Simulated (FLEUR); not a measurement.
# Collinear magnetic orders of ZnFe3C with FLEUR, part 2 of 2

Aim: find out whether ZnFe3C carries moments, and which collinear order costs least.

FLEUR MaX-R8.1; PBE; all-electron FLAPW, Dirac cores, scalar-relativistic bands.

So far. Step 2 (Run 1 (ferro +++)): After 38 cycles the largest moment stands at 1.47 μB.

**3. Start 2: ferri ++-**

An opposed order shows whether neighbours prefer unlike signs.

Contents of inp.xml:

```
<?xml version="1.0" encoding="UTF-8" standalone="no"?>
<fleurInput fleurInputVersion="0.39">
   <comment>
      ZnFe3C
   </comment>
   <calculationSetup>
      <cutoffs Kmax="4.4" Gmax="13.2" GmaxXC="13.2" numbands="0"/>
      <scfLoop itmax="90" minDistance="0.00002" maxIterBroyd="15" imix="Anderson" alpha="0.05" precondParam="0.0" spinf="2.0" sdNocoIR="T"/>
      <coreElectrons ctail="T" frcor="F" kcrel="0" coretail_lmax="0"/>
      <xcFunctional name="pbe" relativisticCorrections="F"/>
      <magnetism jspins="2"/>
      <soc l_soc="F" theta="0.0" phi="0.0" spav="F"/>
      <expertModes spex="0" secvar="F"/>
      <geometryOptimization l_f="F" forcealpha="1.0" forcemix="BFGS" epsdisp="0.00001" epsforce="0.00001"/>
      <ldaU l_linMix="F" mixParam="0.05" spinf="1.0"/>
   </calculationSetup>
   <cell>
      <bzIntegration valenceElectrons="64.0" mode="hist" fermiSmearingEnergy="0.00110248">
         <kPointListSelection listName="default-1"/>
         <xi:include xmlns:xi="http://www.w3.org/2001/XInclude" href="kpts.xml"> </xi:include>
      </bzIntegration>
      <xi:include xmlns:xi="http://www.w3.org/2001/XInclude" href="sym.xml"> </xi:include>
      <bulkLattice scale="1.0">
         <bravaisMatrix>
            <row-1>    7.1297287982420929     0.0000000000000000     0.0000000000000000</row-1>
            <row-2>    0.0000000000000000     7.1297287982420929     0.0000000000000000</row-2>
            <row-3>    0.0000000000000000     0.0000000000000000     7.1297287982420929</row-3>
         </bravaisMatrix>
      </bulkLattice>
   </cell>
   <atomSpecies>
      <species name="Zinc (Zn)" element="Zn" atomicNumber="30">
         <mtSphere radius="2.69" gridPoints="889" logIncrement="0.014"/>
         <atomicCutoffs lmax="10" lnonsphr="8"/>
         <electronConfig flipSpins="F">
            <coreConfig>(1s1/2) (2s1/2) (2p1/2) (2p3/2) (3s1/2) (3p1/2) (3p3/2)</coreConfig>
            <valenceConfig>(4s1/2) (3d3/2) (3d5/2)</valenceConfig>
         </electronConfig>
         <energyParameters s="4" p="4" d="3" f="4"/>
      </species>
      <species name="Iron (Fe) 2.801" element="Fe" atomicNumber="26">
         <mtSphere radius="2.22" gridPoints="735" logIncrement="0.017"/>
         <atomicCutoffs lmax="8" lnonsphr="6"/>
         <electronConfig flipSpins="F">
            <coreConfig>(1s1/2) (2s1/2) (2p1/2) (2p3/2)</coreConfig>
            <valenceConfig>(3s1/2) (3p1/2) (3p3/2) (4s1/2) (3d3/2) (3d5/2)</valenceConfig>
            <stateOccupation state="(3d3/2)" spinUp="1.4005" spinDown="0.9995"/>
            <stateOccupation state="(3d5/2)" spinUp="3.0" spinDown="0.6"/>
         </electronConfig>
         <energyParameters s="4" p="4" d="3" f="4"/>
         <lo type="SCLO" l="0" n="3" eDeriv="0"/>
         <lo type="SCLO" l="1" n="3" eDeriv="0"/>
      </species>
      <species name="Iron (Fe) -2.801" element="Fe" atomicNumber="26">
         <mtSphere radius="2.22" gridPoints="735" logIncrement="0.017"/>
         <atomicCutoffs lmax="8" lnonsphr="6"/>
         <electronConfig flipSpins="F">
            <coreConfig>(1s1/2) (2s1/2) (2p1/2) (2p3/2)</coreConfig>
            <valenceConfig>(3s1/2) (3p1/2) (3p3/2) (4s1/2) (3d3/2) (3d5/2)</valenceConfig>
            <stateOccupation state="(3d3/2)" spinUp="0.9995" spinDown="1.4005"/>
            <stateOccupation state="(3d5/2)" spinUp="0.6" spinDown="3.0"/>
         </electronConfig>
         <energyParameters s="4" p="4" d="3" f="4"/>
         <lo type="SCLO" l="0" n="3" eDeriv="0"/>
         <lo type="SCLO" l="1" n="3" eDeriv="0"/>
      </species>
      <species name="Carbon (C)" element="C" atomicNumber="6">
         <mtSphere radius="1.26" gridPoints="417" logIncrement="0.024"/>
         <atomicCutoffs lmax="6" lnonsphr="4"/>
         <electronConfig flipSpins="F">
            <coreConfig>(1s1/2)</coreConfig>
            <valenceConfig>(2s1/2) (2p1/2) (2p3/2)</valenceConfig>
            <stateOccupation state="(2p1/2)" spinUp="0.333333" spinDown="0.333333"/>
            <stateOccupation state="(2p3/2)" spinUp="0.666667" spinDown="0.666667"/>
         </electronConfig>
         <energyParameters s="2" p="2" d="3" f="4"/>
      </species>
   </atomSpecies>
   <atomGroups>
      <atomGroup species="Zinc (Zn)">
         <relPos label="                   1">.0000000000 .0000000000 .0000000000</relPos>
         <force calculate="T" relaxXYZ="TTT"/>
      </atomGroup>
      <atomGroup species="Iron (Fe) 2.801">
         <relPos label="                   2">1.000/2.000 .0000000000 1.000/2.000</relPos>
         <relPos label="                   3">.0000000000 1.000/2.000 1.000/2.000</relPos>
         <force calculate="T" relaxXYZ="TTT"/>
      </atomGroup>
      <atomGroup species="Iron (Fe) -2.801">
         <relPos label="                   4">1.000/2.000 1.000/2.000 .0000000000</relPos>
         <force calculate="T" relaxXYZ="TTT"/>
      </atomGroup>
      <atomGroup species="Carbon (C)">
         <relPos label="                   5">1.000/2.000 1.000/2.000 1.000/2.000</relPos>
         <force calculate="T" relaxXYZ="TTT"/>
      </atomGroup>
   </atomGroups>
   <output dos="F" band="F" slice="F">
      <bandDOS minEnergy="-.5*Htr" maxEnergy="0.5*Htr" sigma="0.015" storeEVData="T"/>
      <plotting iplot="0" polar="F">
         <plot TwoD="T" vec1="  1.0  0.0  0.0" vec2="  0.0  1.0  0.0" vec3="  0.0  0.0  1.0" zero="  0.0  0.0  0.0" file="plot"/>
      </plotting>
      <moessbauerParams electricFieldGradient="F" isomerShift="F" coreHyperfine="F" valenceHyperfine="F"/>
   </output>
</fleurInput>
```

Contents of crystal.txt:

```
ZnFe3C
&input film=F cartesian=F /
3.77289000000  0.00000000000  0.00000000000
0.00000000000  3.77289000000  0.00000000000
0.00000000000  0.00000000000  3.77289000000
1.8897261246
1.0 1.0 1.0

5
30 0.00000000000  0.00000000000  0.00000000000
26 0.50000000000  0.00000000000  0.50000000000 : 2.801
26 0.00000000000  0.50000000000  0.50000000000 : 2.801
26 0.50000000000  0.50000000000  0.00000000000 : -2.801
6 0.50000000000  0.50000000000  0.50000000000

&kpt div1=8 div2=8 div3=8 gamma=T /
```

Command:

```console
$ OMP_NUM_THREADS=1 inpgen -f crystal.txt > inpgen.log  # inp.xml is then edited as shown
$ OMP_NUM_THREADS=1 mpirun -n 4 fleur_MPI > fleur.log
```

The log of the run:

```text
[banner, memory and clock lines left out]
Welcome to FLEUR        (www.flapw.de)
      MaX-Release 8.1          (www.max-centre.eu)

 ========== k-point set info ==========
 Selected k-point list: default-1
 k-point list type: mesh
 0 x 0 x 0
 Number of k points: 76

 [... set-up left out ...]
 Iteration:     1   Distance:      27.42868379 me/bohr^3
Nuclear radius smaller than smallest radial mesh point for atom type 4 -- skipping its core isomer shift
 Iteration:     2   Distance:      21.77486967 me/bohr^3
Nuclear radius smaller than smallest radial mesh point for atom type 4 -- skipping its core isomer shift
 Iteration:     3   Distance:      12.36729005 me/bohr^3
Nuclear radius smaller than smallest radial mesh point for atom type 4 -- skipping its core isomer shift
 Iteration:     4   Distance:      11.04833350 me/bohr^3
Nuclear radius smaller than smallest radial mesh point for atom type 4 -- skipping its core isomer shift
 Iteration:     5   Distance:      10.74010390 me/bohr^3
Nuclear radius smaller than smallest radial mesh point for atom type 4 -- skipping its core isomer shift
 Iteration:     6   Distance:       8.14870373 me/bohr^3
Nuclear radius smaller than smallest radial mesh point for atom type 4 -- skipping its core isomer shift
 Iteration:     7   Distance:       7.01056578 me/bohr^3
Nuclear radius smaller than smallest radial mesh point for atom type 4 -- skipping its core isomer shift
 Iteration:     8   Distance:       5.25882097 me/bohr^3
Nuclear radius smaller than smallest radial mesh point for atom type 4 -- skipping its core isomer shift
[... lines left out ...]
[... 70 iterations left out ...]
[... lines left out ...]
Nuclear radius smaller than smallest radial mesh point for atom type 4 -- skipping its core isomer shift
 Iteration:    85   Distance:       1.13074503 me/bohr^3
Nuclear radius smaller than smallest radial mesh point for atom type 4 -- skipping its core isomer shift
 Iteration:    86   Distance:       1.11529373 me/bohr^3
Nuclear radius smaller than smallest radial mesh point for atom type 4 -- skipping its core isomer shift
 Iteration:    87   Distance:       1.06281988 me/bohr^3
Nuclear radius smaller than smallest radial mesh point for atom type 4 -- skipping its core isomer shift
 Iteration:    88   Distance:       0.72939355 me/bohr^3
Nuclear radius smaller than smallest radial mesh point for atom type 4 -- skipping its core isomer shift
 Iteration:    89   Distance:       0.69446918 me/bohr^3
Nuclear radius smaller than smallest radial mesh point for atom type 4 -- skipping its core isomer shift
 Iteration:    90   Distance:       0.73672063 me/bohr^3

 ********************************************************************
 Run finished successfully
 Stop message:
   all done
 ********************************************************************

--- out.xml (last complete iteration) ---
<iteration numberForCurrentRun="   90" overallNumber="   90">
         [... left out ...]
         <bandgap value="0.0000547379" units="eV"/>
         <sumValenceSingleParticleEnergies value="-34.8909103364" units="Htr"/>
         <FermiEnergy value="0.4014444811" units="Htr"/>
         [... left out ...]
         <magneticMomentsInMTSpheres units="muBohr">
            <globalMagMoment atomType="1" vec="0.00000   0.00000  -0.05307"/>
            <globalMagMoment atomType="2" vec="0.00000   0.00000   1.45381"/>
            <globalMagMoment atomType="3" vec="0.00000   0.00000  -1.38870"/>
            <globalMagMoment atomType="4" vec="0.00000   0.00000  -0.02669"/>
         </magneticMomentsInMTSpheres>
         [... left out ...]
         <totalEnergy value="    -5652.6210245437" units="Htr">
            <sumOfEigenvalues value="    -3244.2934583066">
               <coreElectrons value="-3209.4025479703"/>
               <valenceElectrons value="-34.8909103364"/>
            </sumOfEigenvalues>
         [... left out ...]
            <freeEnergy value="-5652.6217996107"/>
            <extrapolationTo0K value="-5652.6214120772"/>
         </totalEnergy>
         <densityConvergence units="me/bohr^3">
            <chargeDensity spin="1" distance="0.3862073281"/>
            <chargeDensity spin="2" distance="0.4605408069"/>
            <overallChargeDensity distance="0.4239700189"/>
            <spinDensity distance="0.7367206345"/>
         </densityConvergence>
      </iteration>
```

Run time: 9.4 min. Hardware: 4 MPI ranks of Arm Neoverse V1, shared host; peak memory 0.36 GiB.

The run stopped without converging, so none of its numbers is a property of the system.

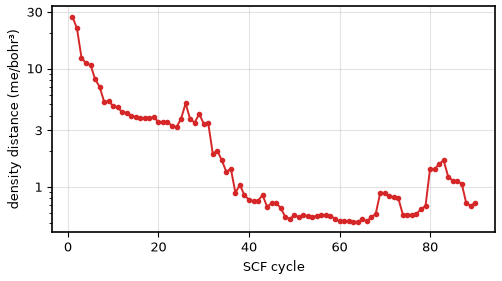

Distance of input and output densities by cycle.

After 90 cycles the density distance stands at 0.74 me/bohr³, above the threshold of 2e-05.

**4. Start 3: no spin polarisation**

A spinless run gives the zero against which the gain from the moments is read.

inp.xml: that of step 3 with these lines changed.

```diff
@@ -10,3 +10,3 @@
       <xcFunctional name="pbe" relativisticCorrections="F"/>
-      <magnetism jspins="2"/>
+      <magnetism jspins="1"/>
       <soc l_soc="F" theta="0.0" phi="0.0" spav="F"/>
@@ -40,3 +40,3 @@
       </species>
-      <species name="Iron (Fe) 2.801" element="Fe" atomicNumber="26">
+      <species name="Iron (Fe)" element="Fe" atomicNumber="26">
          <mtSphere radius="2.22" gridPoints="735" logIncrement="0.017"/>
@@ -46,17 +46,4 @@
             <valenceConfig>(3s1/2) (3p1/2) (3p3/2) (4s1/2) (3d3/2) (3d5/2)</valenceConfig>
-            <stateOccupation state="(3d3/2)" spinUp="1.4005" spinDown="0.9995"/>
-            <stateOccupation state="(3d5/2)" spinUp="3.0" spinDown="0.6"/>
-         </electronConfig>
-         <energyParameters s="4" p="4" d="3" f="4"/>
-         <lo type="SCLO" l="0" n="3" eDeriv="0"/>
-         <lo type="SCLO" l="1" n="3" eDeriv="0"/>
-      </species>
-      <species name="Iron (Fe) -2.801" element="Fe" atomicNumber="26">
-         <mtSphere radius="2.22" gridPoints="735" logIncrement="0.017"/>
-         <atomicCutoffs lmax="8" lnonsphr="6"/>
-         <electronConfig flipSpins="F">
-            <coreConfig>(1s1/2) (2s1/2) (2p1/2) (2p3/2)</coreConfig>
-            <valenceConfig>(3s1/2) (3p1/2) (3p3/2) (4s1/2) (3d3/2) (3d5/2)</valenceConfig>
-            <stateOccupation state="(3d3/2)" spinUp="0.9995" spinDown="1.4005"/>
-            <stateOccupation state="(3d5/2)" spinUp="0.6" spinDown="3.0"/>
+            <stateOccupation state="(3d3/2)" spinUp="1.200000" spinDown="1.200000"/>
+            <stateOccupation state="(3d5/2)" spinUp="1.800000" spinDown="1.800000"/>
          </electronConfig>
@@ -83,8 +70,5 @@
       </atomGroup>
-      <atomGroup species="Iron (Fe) 2.801">
+      <atomGroup species="Iron (Fe)">
          <relPos label="                   2">1.000/2.000 .0000000000 1.000/2.000</relPos>
          <relPos label="                   3">.0000000000 1.000/2.000 1.000/2.000</relPos>
-         <force calculate="T" relaxXYZ="TTT"/>
-      </atomGroup>
-      <atomGroup species="Iron (Fe) -2.801">
          <relPos label="                   4">1.000/2.000 1.000/2.000 .0000000000</relPos>
```

Contents of crystal.txt:

```
ZnFe3C
&input film=F cartesian=F /
3.77289000000  0.00000000000  0.00000000000
0.00000000000  3.77289000000  0.00000000000
0.00000000000  0.00000000000  3.77289000000
1.8897261246
1.0 1.0 1.0

5
30 0.00000000000  0.00000000000  0.00000000000
26 0.50000000000  0.00000000000  0.50000000000
26 0.00000000000  0.50000000000  0.50000000000
26 0.50000000000  0.50000000000  0.00000000000
6 0.50000000000  0.50000000000  0.50000000000

&kpt div1=8 div2=8 div3=8 gamma=T /
```

The log of the run:

```text
[banner, memory and clock lines left out]
Welcome to FLEUR        (www.flapw.de)
      MaX-Release 8.1          (www.max-centre.eu)

 ========== k-point set info ==========
 Selected k-point list: default-1
 k-point list type: mesh
 0 x 0 x 0
 Number of k points: 36

 [... set-up left out ...]
 Iteration:     1   Distance:      25.79758918 me/bohr^3
Nuclear radius smaller than smallest radial mesh point for atom type 3 -- skipping its core isomer shift
 Iteration:     2   Distance:      19.55945143 me/bohr^3
[...]
<FermiEnergy value="0.3905932169" units="Htr"/>
         [... left out ...]
         <totalEnergy value="    -5652.6146921767" units="Htr">
            <sumOfEigenvalues value="    -3244.5129752239">
               <coreElectrons value="-3209.5639990096"/>
               <valenceElectrons value="-34.9489762143"/>
            </sumOfEigenvalues>
         [... left out ...]
            <freeEnergy value="-5652.6159463756"/>
            <extrapolationTo0K value="-5652.6153192761"/>
         </totalEnergy>
         <densityConvergence units="me/bohr^3">
            <chargeDensity spin="1" distance="0.0000067636"/>
         </densityConvergence>
      </iteration>
```

Elapsed: 37 s, on 4 MPI ranks; peak memory 0.24 GiB; 2.5 min of CPU time.

Numbers from this step:

- free energy: -153815.5158 eV
- program's band gap on this mesh (in a metal only a level spacing): 3.22e-4 eV
- final state: non-magnetic (no spin polarisation)

It lies 189 meV a seeded atom over the first start.

**5. Ranking**

Free energies are divided by the number of seeded atoms.

Orders:

| start | final state | typed order kept | energy over the lowest (meV a seeded atom) | largest sphere moment (μB) | net moment (μB a primitive cell) | mesh matched | CPU time (s) |
| --- | --- | --- | --- | --- | --- | --- | --- |
| ferro +++ | ferromagnetic, with opposed induced moments | yes | 0 | 1.47 | 4.089 | yes | 483.3 |
| no spin polarisation | non-magnetic | - | 188.8 | 0 | 0 | yes | 149.5 |

**6. Results**

| Item | Value |
| --- | --- |
| lower run | with moments |
| largest site spin moment | 1.47 μB |
| next finished state | non-magnetic, 189 meV a seeded atom higher |
| energy gained by spin polarisation | 189 meV a seeded atom |

**Reading.** No opposed order could be compared. The parallel start holds moments up to 1.47 μB. 1 start gave no converged result and is missing from the ranking; where cut off, the energy had nearly settled 136 meV a seeded atom over the lowest. No antiferromagnetic order was obtained, so the session says nothing on how the moments order.

[Logs and program files are shortened in this print: banners, set-up blocks, solver, clock and traceback lines can be left out without a mark of their own.]

[Logs are printed without paths, hosts, clocks, repeated set-up lines and the standing remarks that a program may print on its own settings, such as how far it seeks lower states.]

[Hosts, paths, dates, database ids (printed as entryN), source tags and the programs' standing remarks are cut or masked in the printed files.]

[Where a cell is said to come from a database of computed structures, the database is the Materials Project.]
